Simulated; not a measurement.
Mo16C: geometry relaxation (part 1 of 3)

- system: Mo16C (slab, 17 atoms in the cell)
- method: DFT PBE, scalar-relativistic, plane waves, PAW, PAW set soft_1, no spin polarisation

The structure derives from an entry of the Crystallography Open Database. The input holds or restrains some coordinates. Forces given for the steps count only the free coordinates. Figures and captions count atoms from 1; the log counts them from 0 in places.

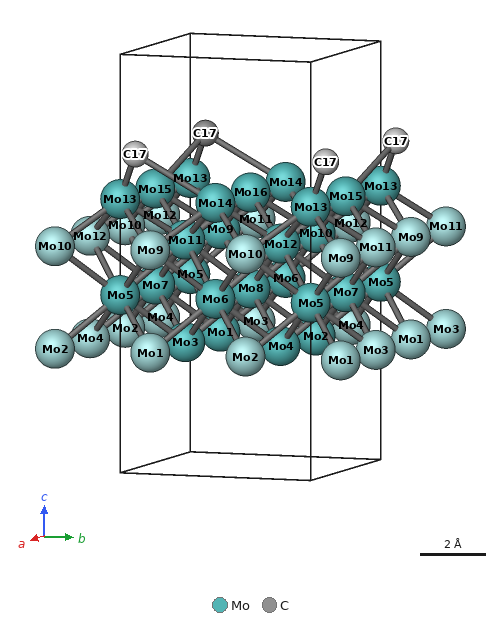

*The structure as given in the input (ball-and-stick view of the cell of the calculation, with the vacuum cut short, seen slightly off an axis; neighbours outside the cell are drawn fainter; atoms are numbered from 1 in the order of the input). An atom can appear more than once, as a periodic image.*

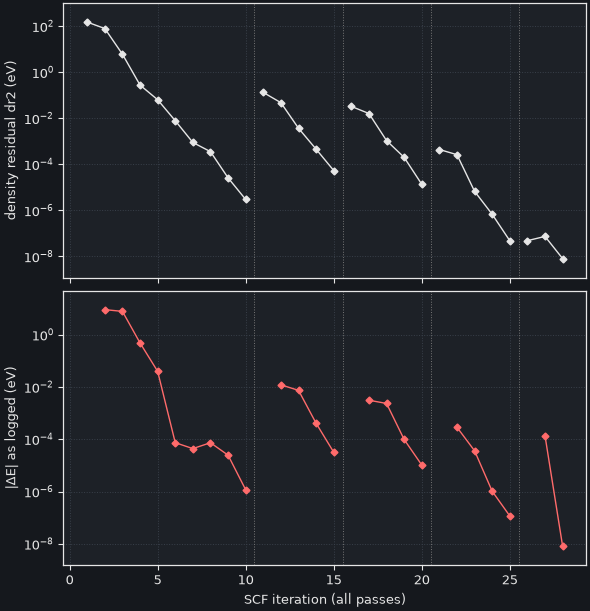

*Convergence of the self-consistent field: density residual dr2 and size of the energy change against the SCF iteration. The dotted lines part the SCF passes of the relaxation: geometry steps, rejected trials and re-solves on a re-selected basis.*

The 5 passes take 3 to 10 iterations each, 28 in all.

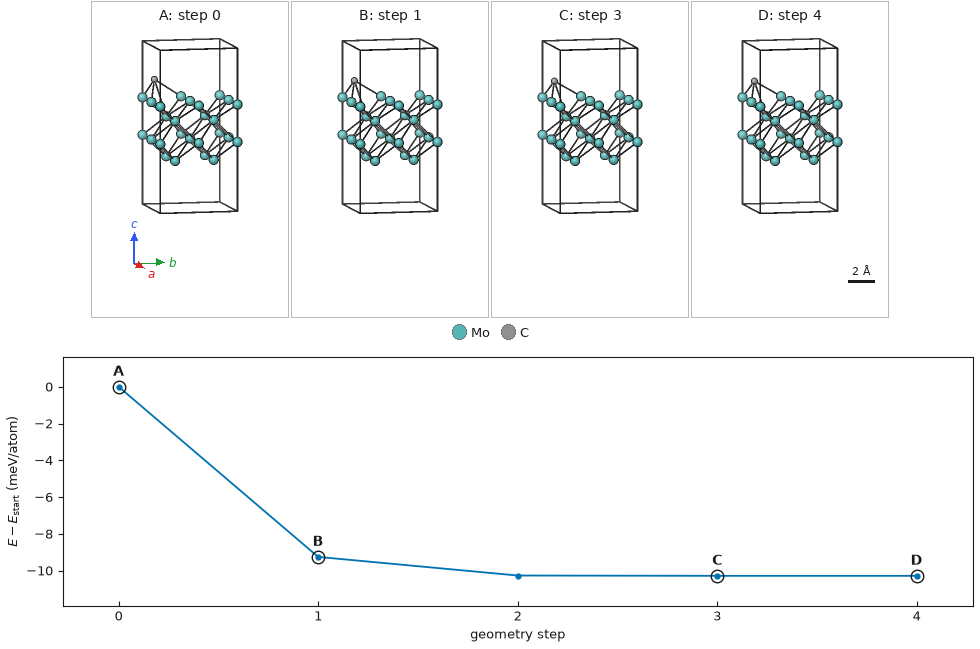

*Frames of the restrained relaxation (ball-and-stick view of the cell of the calculation, with the vacuum cut short, seen slightly off an axis) above the curves, on which the letters mark them (the first geometry is step 0 here and step 1 in the log).*

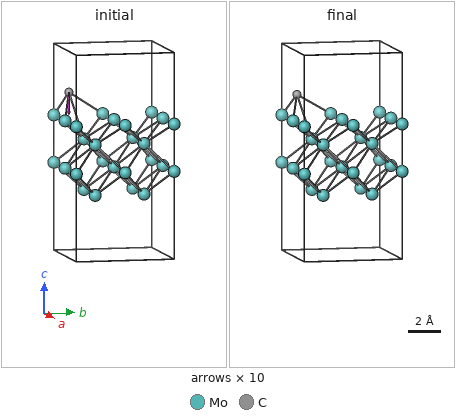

*Before (left) and after (right) the restrained relaxation, at one scale (ball-and-stick view of the cell of the calculation, with the vacuum cut short, seen slightly off an axis). The pink arrows give the displacements, magnified 10 times.*

The largest move is that of C17, 0.15 Å. Mo stays in place. The cell stays as it was. Among the contacts that change: Mo9–C17 3.105 → 2.968 Å, Mo13–C17 1.887 → 1.770 Å, Mo14–C17 2.925 → 2.851 Å. Among the angles that change: Mo13–C17–Mo14 78.9° → 82.8°, Mo9–C17–Mo13 57.4° → 61.3°, Mo14–C17–Mo15 99.7° → 103.3°. After 4 geometry steps the energy has fallen by 10.3 meV per atom. Largest force component: 2.2 eV/Å at the start, 0.00088 eV/Å at the end. (Atoms are counted from 1 in the order of the input.)

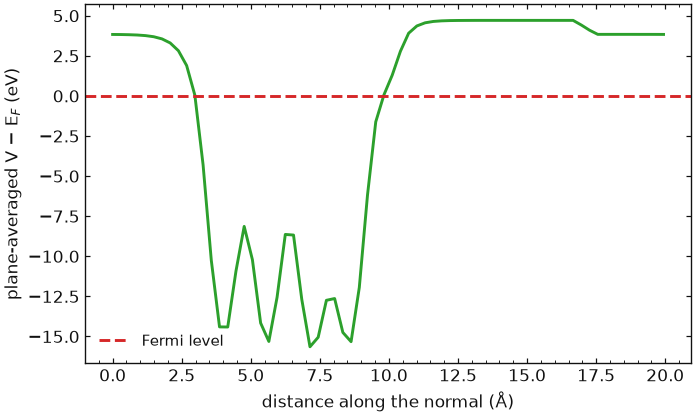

*Plane average of the electrostatic potential energy of an electron across the cell, from the Fermi level.*

The vacuum level lies 4.71 eV above the Fermi level on the upper side and 3.84 eV on the lower.

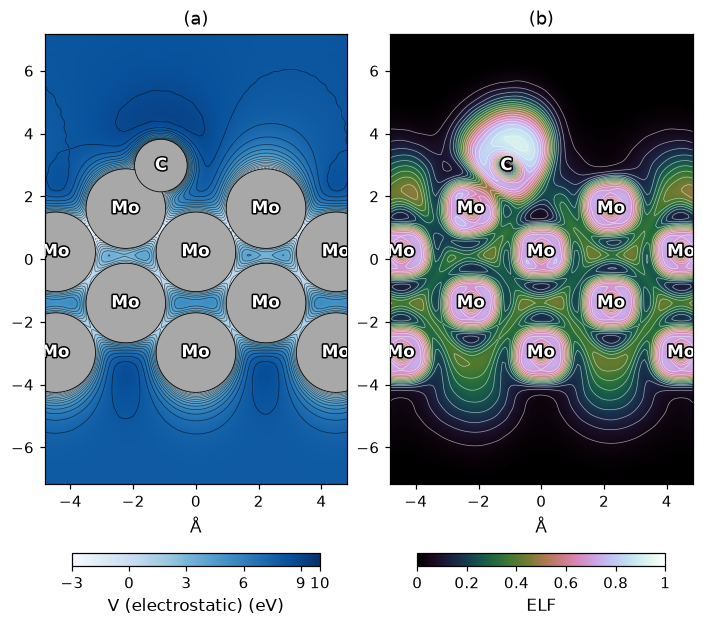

*(a) electrostatic potential (local pseudopotential plus Hartree) felt by an electron; (b) ELF on the (11̄0) plane of the calculation cell, a cut from vacuum to vacuum. Grey discs, where drawn, cover atomic cores.*

Mo–C (1.77 Å): the ELF is about 0.50 at the midpoint. Mo–Mo (2.63 Å): the ELF is about 0.35 at the midpoint; no localised pair between them. Mo–Mo (2.74 Å): the ELF is about 0.35 at the midpoint; no localised pair between them. The strong features right at Mo lie inside the PAW spheres (semicore, d or f shells) and say nothing about bonding. The fields are those of the smooth PAW valence density.

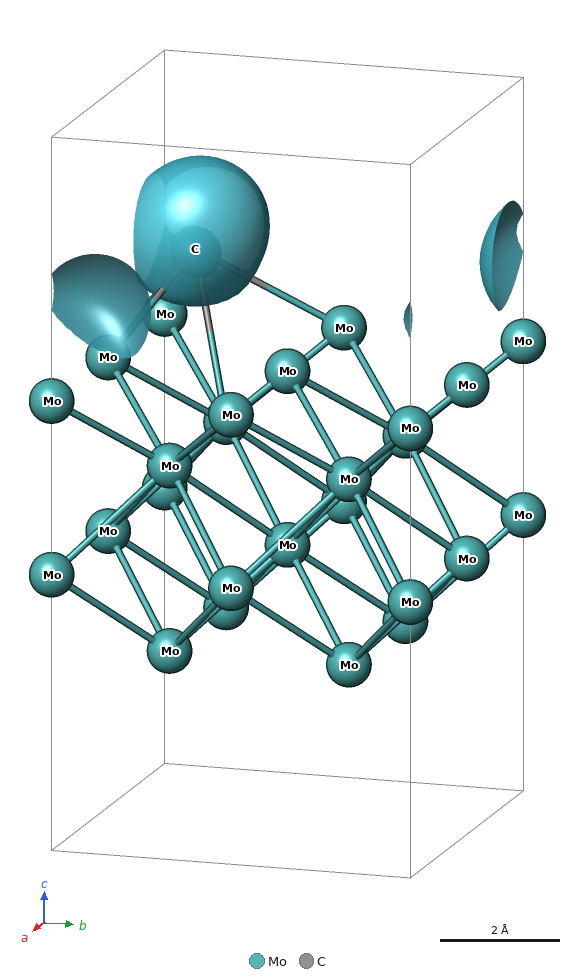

*Isosurface of the ELF at 0.6 (cyan), seen slightly off an axis. Only the valence region is drawn (cores and ρ < 0.01 e/Å³ removed). Sticks mark near contacts.*

Profiles from the grid: Mo–C (1.77 Å): the ELF is about 0.50 at the midpoint. Mo–Mo (2.63 Å): the ELF is about 0.35 at the midpoint; no shared electron pair.

These pictures come from the run below.

The input
```yaml
crystal:
  lattice:
    - [6.3209357483, 0.0, 0.0]
    - [0.0, 6.3209357483, 0.0]
    - [0.0, 0.0, 20.0883894453]
  atoms:
    - { symbol: Mo, position: [0.25, 0.25, 0.1991199947] }
    - { symbol: Mo, position: [0.25, 0.75, 0.1991199947] }
    - { symbol: Mo, position: [0.75, 0.25, 0.1991199947] }
    - { symbol: Mo, position: [0.75, 0.75, 0.1991199947] }
    - { symbol: Mo, position: [0.0, 0.0, 0.2777840379] }
    - { symbol: Mo, position: [0.0, 0.5, 0.2777840379] }
    - { symbol: Mo, position: [0.5, 0.0, 0.2777840379] }
    - { symbol: Mo, position: [0.5, 0.5, 0.2777840379] }
    - { symbol: Mo, position: [0.25, 0.25, 0.3589730499] }
    - { symbol: Mo, position: [0.25, 0.75, 0.3589730499] }
    - { symbol: Mo, position: [0.75, 0.25, 0.3589730499] }
    - { symbol: Mo, position: [0.75, 0.75, 0.3589730499] }
    - { symbol: Mo, position: [0.0, 0.0, 0.4275300152] }
    - { symbol: Mo, position: [0.0, 0.5, 0.4275300152] }
    - { symbol: Mo, position: [0.5, 0.0, 0.4275300152] }
    - { symbol: Mo, position: [0.5, 0.5, 0.4275300152] }
    - { symbol: C, position: [0.125, 0.125, 0.5031956132] }
basis:
  ecutwfc: 420
kpoints:
  mp_grid: { grid: [4, 4, 1] }
hamiltonian:
  xc: pbe
  pseudopotentials: { kind: paw, paw: { folder: soft_1 } }
scf:
  occupations: { method: gaussian, width: 0.1 }
output:
  forces: true
  eigenvalues: true
  write_density: true
  write_potential: true
  elf: true
  volumetric_format: npy
relax:
  adjacent_minimum: "off"
  f_tol: 0.025
  max_steps: 16
  constraints:
    - { sites: [0, 1, 2, 3, 4, 5, 6, 7, 8, 9, 10, 11, 12, 13, 14, 15] }
    - { sites: [16], fix: xy }
efield:
  axis: 3
  dipole_correction: true
  ramp_width: 0.04
```

Command:
```bash
dft run input.yaml --threads 4 --pin off --max-ram 12288MiB --backend cpu --events-out ev --progress --plain --runs-dir out
```

Log
```
Engine: dft, x86_64-unknown-linux-gnu
Pseudopotentials: kind: paw
Pseudopotential: Mo, paw, valence charge 14, recommended cutoff 420 eV (normal), [file]
Pseudopotential: C, paw, valence charge 4, recommended cutoff 420 eV (normal), [file]
Functional definition: PBE
  parameter kappa = 0.804
  parameter beta = 0.06672455060314922
  exchange = pbe_x(kappa = kappa, mu = beta*pi^2/3)
  correlation = pbe_c(beta = beta)
Crystal: 17 atoms, lattice volume = 802.616 Å³
Basis set: ecut = 420 eV, 15663 PW (Γ), exchange–correlation on 90×90×270 points (8 copies of the dense FFT grid, shifted against one another)
Bands: 137, of which v1, the nominal top of the filled ones, is band 114 counted from 1 (113 counted from 0)
Symmetry: 2 space group operations
Space group: Cm (ITA 8), of the structure as read, at distance tolerance 9.3e-5 Å
k-points: 7 of 16 (time reversal used)
Non-local potential: Mo, projectors of the file, l = 0: 3, l = 1: 2, l = 2: 2, l = 3: 1
Non-local potential: C, projectors of the file, l = 0: 2, l = 1: 2, l = 2: 1
PAW form: soft (Blöchl's): semilocal exchange-correlation on the pseudo side does not see the compensation charge
PAW one-centre angular grid: Mo, 590 points (default); XC on 64 Gauss nodes
PAW one-centre angular grid: C, 110 points (default); XC on 64 Gauss nodes
Initial density: superposition of atomic densities (neutral atoms: chi_scale 0, normalization atom)
Initial wavefunctions: pseudopotential atomic-orbital guess
Functional: x = pbe(κ = 0.804, μ = 0.2195149727645171), c = pbe(β = 0.06672455060314922)
SCF iter   1: F=—  HF=-79546.239637 eV  |F-HF|=—  |Δ(HF+E_count)|=         —  Δρ=7.00e-2  dr2=1.51e2  ethr=3.10e-3  p=0.000 e·Å  D=2.54e-7 V/Å  ΔV_dip=-0.00 eV  dr2_dipole=2.68e1  V_vac-E_F(+/−)=6.12/6.12 eV  ⟨swp⟩=9.7  Hψ=4772  notcnv=0
efield: sawtooth ramp at fractional position 0.8312 (placed from the atoms, in the widest stretch of the axis that holds none; the zero of the levels goes with the place), width 0.0400; the density the first Hamiltonian is built on has a dipole p = 0.000 e·Å; the dipole correction subtracts the counter field D = 2.54e-7 V/Å, which shifts the + side's vacuum level by -0.00 eV against the − side's; the planar-averaged density in the ramp window peaks in size at 5.7e-7 e/Å³
preconditioner: auto → LDOS  [metal: Δε(μ)=0.019 eV  Ē_g=4.310 eV  σ=0.100 eV  W_gap=0.11  n_scr=138 (ndim 8)  ℏωp=13.1 eV  f_vac=0.562  D(μ)=18.56/eV (n_scr^D=104)  β→1.0]
SCF iter   2: F=—  HF=-79537.128407 eV  |F-HF|=—  |Δ(HF+E_count)|=    9.11e0  Δρ=5.27e-2  dr2=7.94e1  ethr=3.10e-3  p=-0.417 e·Å  D=-9.39e-2 V/Å  ΔV_dip=1.89 eV  dr2_dipole=4.87e0  V_vac-E_F(+/−)=4.73/2.85 eV  ⟨swp⟩=4.6  Hψ=2465  notcnv=0  defer=96
SCF iter   3: F=—  HF=-79529.306166 eV  |F-HF|=—  |Δ(HF+E_count)|=    7.82e0  Δρ=1.28e-2  dr2=6.10e0  ethr=3.10e-3  p=-0.161 e·Å  D=-3.62e-2 V/Å  ΔV_dip=0.73 eV  dr2_dipole=9.85e-2  V_vac-E_F(+/−)=5.18/4.45 eV  ⟨swp⟩=4.1  Hψ=2235  notcnv=0  defer=91
SCF iter   4: F=—  HF=-79528.821028 eV  |F-HF|=—  |Δ(HF+E_count)|=   4.85e-1  Δρ=3.80e-3  dr2=2.78e-1  ethr=2.68e-3  p=-0.220 e·Å  D=-4.96e-2 V/Å  ΔV_dip=1.00 eV  dr2_dipole=8.81e-3  V_vac-E_F(+/−)=5.03/4.04 eV  ⟨swp⟩=2.4  Hψ=1169  notcnv=0  defer=92
SCF iter   5: F=—  HF=-79528.781335 eV  |F-HF|=—  |Δ(HF+E_count)|=   3.97e-2  Δρ=1.69e-3  dr2=6.42e-2  ethr=1.22e-4  p=-0.233 e·Å  D=-5.25e-2 V/Å  ΔV_dip=1.05 eV  dr2_dipole=1.54e-2  V_vac-E_F(+/−)=4.95/3.90 eV  ⟨swp⟩=3.7  Hψ=1973  notcnv=0  defer=92
SCF iter   6: F=—  HF=-79528.781409 eV  |F-HF|=—  |Δ(HF+E_count)|=   7.41e-5  Δρ=7.28e-4  dr2=7.88e-3  ethr=2.82e-5  p=-0.230 e·Å  D=-5.18e-2 V/Å  ΔV_dip=1.04 eV  dr2_dipole=1.59e-4  V_vac-E_F(+/−)=4.92/3.88 eV  ⟨swp⟩=2.0  Hψ=1183  notcnv=0  defer=92
SCF iter   7: F=—  HF=-79528.781365 eV  |F-HF|=—  |Δ(HF+E_count)|=   4.41e-5  Δρ=2.43e-4  dr2=8.94e-4  ethr=3.46e-6  p=-0.230 e·Å  D=-5.20e-2 V/Å  ΔV_dip=1.04 eV  dr2_dipole=9.48e-6  V_vac-E_F(+/−)=4.90/3.86 eV  ⟨swp⟩=2.0  Hψ=1297  notcnv=0  defer=92
SCF iter   8: F=—  HF=-79528.781439 eV  |F-HF|=—  |Δ(HF+E_count)|=   7.39e-5  Δρ=1.15e-4  dr2=3.58e-4  ethr=3.92e-7  p=-0.231 e·Å  D=-5.22e-2 V/Å  ΔV_dip=1.05 eV  dr2_dipole=3.27e-5  V_vac-E_F(+/−)=4.89/3.85 eV  ⟨swp⟩=2.9  Hψ=1475  notcnv=0  defer=92
SCF iter   9: F=—  HF=-79528.781464 eV  |F-HF|=—  |Δ(HF+E_count)|=   2.47e-5  Δρ=3.16e-5  dr2=2.60e-5  ethr=1.57e-7  p=-0.232 e·Å  D=-5.24e-2 V/Å  ΔV_dip=1.05 eV  dr2_dipole=4.57e-7  V_vac-E_F(+/−)=4.89/3.84 eV  ⟨swp⟩=2.1  Hψ=1173  notcnv=0  defer=92
SCF iter  10: F=-79528.781465 eV  HF=-79528.781465 eV  |F-HF|=1.47e-7  |Δ(HF+E_count)|=   1.17e-6  Δρ=1.18e-5  dr2=3.00e-6  ethr=6.85e-9  p=-0.233 e·Å  D=-5.25e-2 V/Å  ΔV_dip=1.05 eV  dr2_dipole=5.29e-8  V_vac-E_F(+/−)=4.89/3.83 eV  ⟨swp⟩=26.4  Hψ=10359  notcnv=0
SCF 1 converged in 10 iterations: F = -79528.781465 eV  dr2 = 3.00e-6
  Residual-converged pass: ⟨swp⟩=1.0  Hψ=987  notcnv=0  max |occ|·‖R‖ = 6.9e-9 eV (tolerance 1.0e-8 eV)  dr2=3.00e-6  dr2_onsite=2.80e-8  max |Δocc| = 2.4e-10
  greatest PAW one-centre occupation: 0.999 electrons in one spin orbital (limit 2), on the Mo atom at site 10 (counted from 0), in its partial waves of l = 0
relax step   1: F+E_penalty+E_count = -79528.78146488 eV  Δ(F+E_penalty+E_count) = +0.000e0 eV  max|allowed force component| = 2.193e0 eV/Å  Δτ_max = 0.0000 Å  (10 SCF iters, dr2 threshold 1.56e-5 eV, accepted)
Initial density: handed on by an earlier stage of this run
Initial wavefunctions: those handed on with the density
iter 1 solved again at ethr=5.36e-5 eV; its pass at ethr=3.10e-3 eV (dr2=1.22e-1 eV) is discarded
```

Time and hardware: a run of the PBE relaxation behind this (17 atoms in its input) took 76 s of wall time on 4 threads of Intel Xeon Platinum 8488C (Sapphire Rapids), with a peak memory of 2.4 GiB. The host was shared with other jobs. The program was a development build.
